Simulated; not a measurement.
ZrGeS

```
Zr Ge S
1.0
     3.62600    0.00000    0.00000
     0.00000    3.62600    0.00000
     0.00000    0.00000    8.01900
Zr Ge S
2 2 2
Direct
  0.00000 0.50000 0.27653
  0.50000 0.00000 0.72347
  0.00000 0.00000 0.00000
  0.50000 0.50000 0.00000
  0.00000 0.50000 0.62062
  0.50000 0.00000 0.37938
```

Space group P4/nmm; computed pressure about −2 GPa in this cell.

All numbers below come from DFT PBEsol, scalar-relativistic, plane waves, PAW.

Core electrons are frozen (PAW), and the valence fields are smoothed inside the atomic spheres.

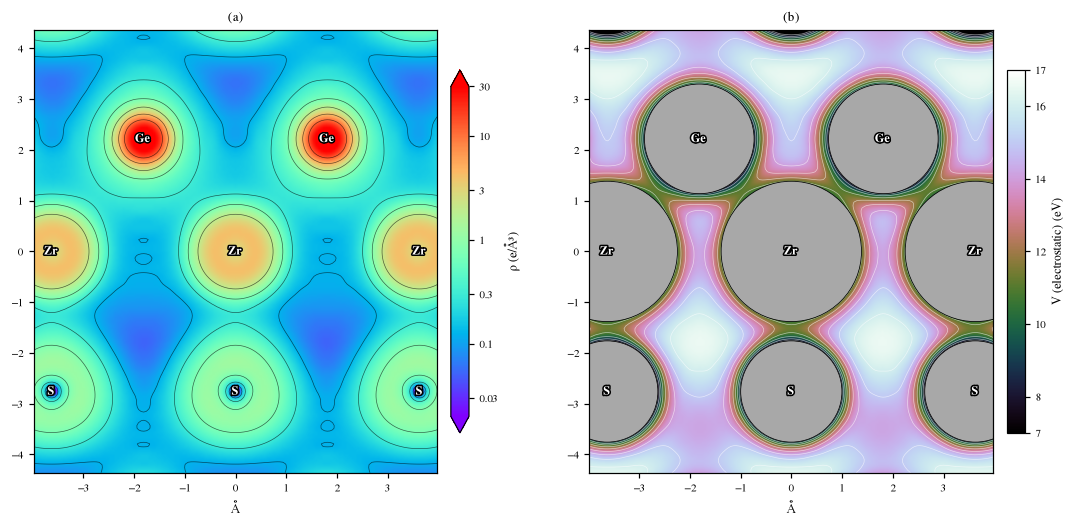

Figure 1. (a) valence pseudo-density; (b) electrostatic potential (local pseudopotential plus Hartree) felt by an electron on the (010) plane of the conventional cell. Grey discs cover the atomic cores in the potential map.

> Interpret the plot.

The plane passes through Zr, Ge and S nuclei. Zr–Ge (2.86 Å): ρ is about 0.28 e/Å³ halfway. Zr–S (2.76 Å): the density is about 0.3 e/Å³ at the midpoint. Between the atoms the lowest density in this plane is 0.05 e/Å³. Outside the cores the potential energy rises away from the atoms and is highest about 2.0 Å from the nearest atoms; its zero is arbitrary.

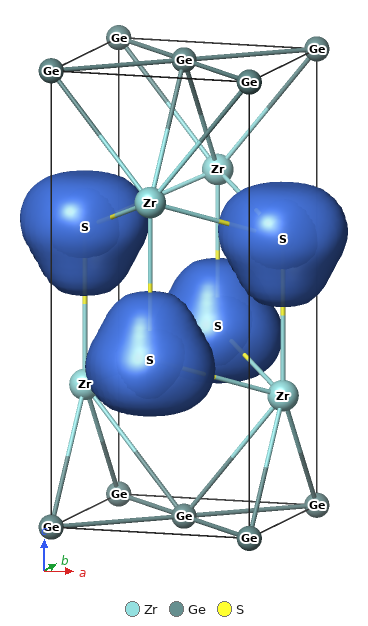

Figure 2. Isosurface of the ELF at 0.75 (blue), seen slightly off an axis. Only the valence region is drawn (cores and ρ < 0.01 e/Å³ removed). Sticks mark near contacts.

> What do the ELF domains correspond to?

The ELF exceeds this value in two regions wrapped around S (the valence shell of each), counted in one cell of 6 atoms. Regions shared between cells count once. Profiles from the grid: Ge–Ge (2.56 Å): the ELF reaches about 0.55 near the midpoint. Zr–S (2.69 Å): the ELF peaks at about 0.85 in the valence shell of S, 0.8 Å from its nucleus, and is about 0.35 at the midpoint.

> Does the calculation make it a metal, or give it a gap?

It is metallic or semimetallic at this level of theory: no gap opens.

Run time: the PBEsol relaxation behind this (6 atoms in its input) took 17 s on 8 threads of Intel Xeon 6975P-C (Granite Rapids), with a peak memory of 0.92 GiB. Command: `dft run input.yaml --threads 8 --pin off --max-ram 22528MiB --backend cpu --events-out ev --progress --plain --runs-dir out`. The host was shared, so the time is rough. The program was a development build.
